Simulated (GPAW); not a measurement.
## Magnetic state of EuCo2P2 from several starts

Does EuCo2P2 prefer parallel or opposed moments, or none?

Calculated with GPAW 26.7.0; PBE with U = 6 eV on Eu f; plane waves with GPAW's PAW setups, scalar-relativistic.

**Measured values to reproduce.**

For EuCo2P2, ThCr2Si2-type tetragonal (single crystal, earlier study, 15 K), “EuCo2P2: A Model Molecular-Field Helical Heisenberg Antiferromagnet” (2016, arxiv:1607.00247) quotes earlier work: moment (ordered moment per Eu) 6.9 ± 0.1 μB [measured at 15 K, not extrapolated to zero temperature].

Most raw output is cut from this account.

## 1. The starting structure

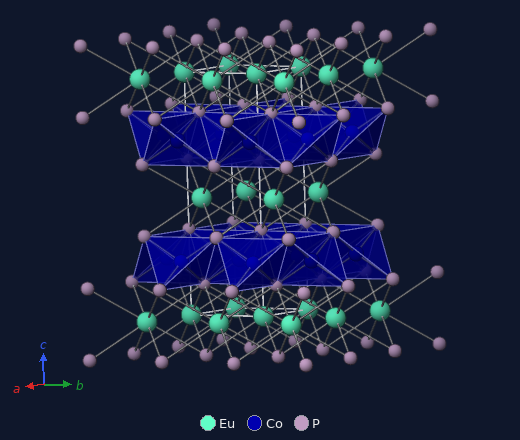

The starting structure, seen slightly off an axis (europium green, cobalt blue, phosphorus pink). 2×2×1 cells are drawn. This picture shows the conventional cell, with its axes. Some periodic images of atoms are drawn too.

The cell comes from a database of computed structures and need not be the stable phase.

## 2. Order 1, typed as ferro +++

Parallel moments need no larger cell; this start tests for a ferromagnetic state only. A Hubbard term is added for the open shell, at a value in common use.

Contents of order1.py:

```python
import json
import numpy as np
from ase import Atoms
from ase.parallel import paropen, parprint
from gpaw import GPAW

atoms = Atoms(['Eu', 'Co', 'Co', 'P', 'P'],
    cell=[[-1.89075679, 1.89075679, 5.43495557],
         [1.89075679, -1.89075679, 5.43495557],
         [1.89075679, 1.89075679, -5.43495557]],
    scaled_positions=[[0.0, 0.0, 0.0],
         [0.75, 0.25, 0.5],
         [0.25, 0.75, 0.5],
         [0.64789882, 0.64789882, 0.0],
         [0.35210118, 0.35210118, 0.0]],
    pbc=True,
    magmoms=[7.0, 2.0, 2.0, 0.0, 0.0])
atoms.calc = GPAW(mode={'name': 'pw', 'ecut': 700},
    xc='PBE',
    kpts={'size': (12, 12, 12), 'gamma': True},
    occupations={'name': 'fermi-dirac', 'width': 0.1},
    convergence={'density': 1e-05, 'energy': 1e-05},
    maxiter=200,
    setups={'Eu': ':f,6.0'},
    symmetry={'tolerance': 1e-4},
    txt='order1.txt')
e = atoms.get_potential_energy(force_consistent=True)
res = {'free_energy': e, 'energy_sigma0': atoms.get_potential_energy(), 'fermi_energy': atoms.calc.get_fermi_level()}
res['moments'] = atoms.get_magnetic_moments().tolist()
res['total'] = atoms.get_magnetic_moment()
parprint('site moments (muB):', np.round(res['moments'], 3))
parprint(f"total moment: {res['total']:.3f} muB")
parprint(f'free energy: {e:.6f} eV')
atoms.calc.write('order1.gpw')
with paropen('results.json', 'w') as f:
    json.dump(res, f)
```

On the command line:

```bash
> OMP_NUM_THREADS=1 mpirun -n 8 gpaw python order1.py > order1.log
```

It took 4.8 min on 8 MPI ranks of Arm Neoverse V2, shared host; peak memory 3.7 GiB.

The program warns that the cell vectors are strongly skewed. A reduced cell would be the safer input.

Spin moment in the augmentation sphere by atom:

| atom | spin moment in the augmentation sphere (μB) |
| --- | --- |
| Eu1 | 6.75 |
| Co2 | 0.43 |
| Co3 | 0.43 |
| P4 | -0.01 |
| P5 | -0.01 |

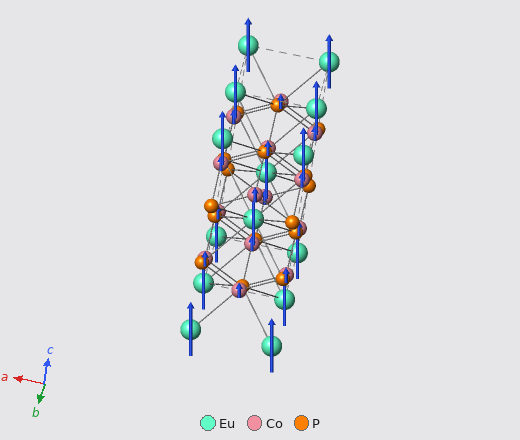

Spin moment in the augmentation sphere as arrows, the longest 6.75 μB. Up and down stand for the sign. Arrows give size and sign along the axis of quantisation, drawn up and down the page. Each arrow also spans its atom, so small moments look longer than they are. 1×2×1 conventional cells are drawn. Some periodic images of atoms are drawn too.

This step gave:

```yaml
magnetization: 7.946 μB
final_state: ferromagnetic
```

After 17 cycles the largest moment stands at 6.75 μB.

## 3. Order 2, typed as antiferro q=(0,1/2,0) +-+--+

An opposed order shows whether the pairs that it reverses prefer unlike signs.

The cell is doubled to 10 atoms to hold this order. Its mesh is chosen so that both cells sample the same points.

Contents of order2.py:

```python
import json
import numpy as np
from ase import Atoms
from ase.parallel import paropen, parprint
from gpaw import GPAW

atoms = Atoms(['Eu', 'Eu', 'Co', 'Co', 'Co', 'Co', 'P', 'P', 'P', 'P'],
    cell=[[-1.89075679, 1.89075679, 5.43495557],
         [3.78151357, -3.78151357, 10.86991114],
         [1.89075679, 1.89075679, -5.43495557]],
    scaled_positions=[[0.0, 0.0, 0.0],
         [0.0, 0.5, 0.0],
         [0.75, 0.125, 0.5],
         [0.75, 0.625, 0.5],
         [0.25, 0.375, 0.5],
         [0.25, 0.875, 0.5],
         [0.64789882, 0.32394941, 0.0],
         [0.64789882, 0.82394941, 0.0],
         [0.35210118, 0.17605059, 0.0],
         [0.35210118, 0.67605059, 0.0]],
    pbc=True,
    magmoms=[7.0, -7.0, 2.0, -2.0, -2.0, 2.0, 0.0, 0.0, 0.0, 0.0])
atoms.calc = GPAW(mode={'name': 'pw', 'ecut': 700},
    xc='PBE',
    kpts={'size': (12, 6, 12), 'gamma': True},
    occupations={'name': 'fermi-dirac', 'width': 0.1},
    convergence={'density': 1e-05, 'energy': 1e-05},
    maxiter=200,
    setups={'Eu': ':f,6.0'},
    symmetry={'tolerance': 1e-4},
    txt='order2.txt')
e = atoms.get_potential_energy(force_consistent=True)
res = {'free_energy': e, 'energy_sigma0': atoms.get_potential_energy(), 'fermi_energy': atoms.calc.get_fermi_level()}
res['moments'] = atoms.get_magnetic_moments().tolist()
res['total'] = atoms.get_magnetic_moment()
parprint('site moments (muB):', np.round(res['moments'], 3))
parprint(f"total moment: {res['total']:.3f} muB")
parprint(f'free energy: {e:.6f} eV')
atoms.calc.write('order2.gpw')
with paropen('results.json', 'w') as f:
    json.dump(res, f)
```

On the command line:

```bash
> OMP_NUM_THREADS=1 mpirun -n 8 gpaw python order2.py > order2.log
```

Elapsed: 39 min, on 8 MPI ranks; peak memory 10 GiB.

The run was cut off at its time limit.

The skewed cell forces a large grid; a reduced cell would run far faster.

## 4. Order 3, typed as no spin polarisation

This run holds no moments, which gives a state to set the others against.

Contents of nospin.py:

```python
import json
import numpy as np
from ase import Atoms
from ase.parallel import paropen, parprint
from gpaw import GPAW

atoms = Atoms(['Eu', 'Co', 'Co', 'P', 'P'],
    cell=[[-1.89075679, 1.89075679, 5.43495557],
         [1.89075679, -1.89075679, 5.43495557],
         [1.89075679, 1.89075679, -5.43495557]],
    scaled_positions=[[0.0, 0.0, 0.0],
         [0.75, 0.25, 0.5],
         [0.25, 0.75, 0.5],
         [0.64789882, 0.64789882, 0.0],
         [0.35210118, 0.35210118, 0.0]],
    pbc=True)
atoms.calc = GPAW(mode={'name': 'pw', 'ecut': 700},
    xc='PBE',
    kpts={'size': (12, 12, 12), 'gamma': True},
    occupations={'name': 'fermi-dirac', 'width': 0.1},
    convergence={'density': 1e-05, 'energy': 1e-05},
    maxiter=200,
    setups={'Eu': ':f,6.0'},
    symmetry={'tolerance': 1e-4},
    txt='nospin.txt')
e = atoms.get_potential_energy(force_consistent=True)
res = {'free_energy': e, 'energy_sigma0': atoms.get_potential_energy(), 'fermi_energy': atoms.calc.get_fermi_level()}
parprint(f'free energy: {e:.6f} eV')
atoms.calc.write('nospin.gpw')
with paropen('results.json', 'w') as f:
    json.dump(res, f)
```

On the command line:

```bash
> OMP_NUM_THREADS=1 mpirun -n 8 gpaw python nospin.py > nospin.log
```

The job ended after 7.6 min (8 MPI ranks; peak memory 3.1 GiB).

Numbers from this step:

```
final state : non-magnetic (no spin polarisation)
```

It lies 3805 meV a seeded atom over the first start.

## 5. Energies of the orders

These are free energies at a smearing of 0.1 eV, so its entropy term is in the differences. They are divided by the number of seeded atoms, so that cells of unlike size compare. Wavevectors q in the names are fractions of the reciprocal vectors of the first run's cell.

Orders:

| start | final state | typed order kept | energy over the lowest (meV a seeded atom) | largest site moment (μB) | net moment (μB a primitive cell) | mesh matched | CPU time (s) |
| --- | --- | --- | --- | --- | --- | --- | --- |
| ferro +++ | ferromagnetic | yes | 0 | 6.755 | 7.946 | yes | 2307 |
| no spin polarisation | non-magnetic | - | 3805 | 0 | 0 | yes | 3630 |

## 6. Results

```
lower run                               : with moments
largest site moment                     : 6.75 μB
next state                              : non-magnetic, 3805 meV a seeded atom higher
run without spin seeds, over the lowest : 3805 meV a seeded atom
```

What this shows: No opposed order could be compared. The parallel start holds moments up to 6.75 μB. 1 start gave no converged result and is missing from the ranking; where cut off, the energy had nearly settled, +18.3 meV a seeded atom from the lowest. Under a U a spinless open shell is left with part-filled orbitals, which the U penalises, so its energy is no clean measure of what the moments gain. No antiferromagnetic order was obtained, so the session says nothing on how the moments order. Computed site moments are spin alone, inside the augmentation sphere; measured ones also hold the orbital part and what lies outside the sphere, and fluctuations can lower them. The f shell is half filled, so the spin-only picture is fair.

Comparison with the measured values:

| quantity | measured | PBE with U = 6 eV on Eu f |
| --- | --- | --- |
| moment (Eu) (μB) | 6.9 | 6.75 (-2.1 %) |

Measured values from arxiv:1607.00247 (2016).

Verdict: The moment is off by -2.1 %. No cell relaxation is part of this session.

[Logs and program files are shortened in this print: banners, set-up blocks, solver, clock and traceback lines can be left out without a mark of their own.]

[Logs are printed without paths, hosts, clocks, repeated set-up lines and the standing remarks that a program may print on its own settings, such as how far it seeks lower states.]

[Hosts, paths, dates, database ids (printed as entryN), source tags and the programs' standing remarks are cut or masked in the printed files.]

[Where a cell is said to come from a database of computed structures, the database is the Materials Project.]
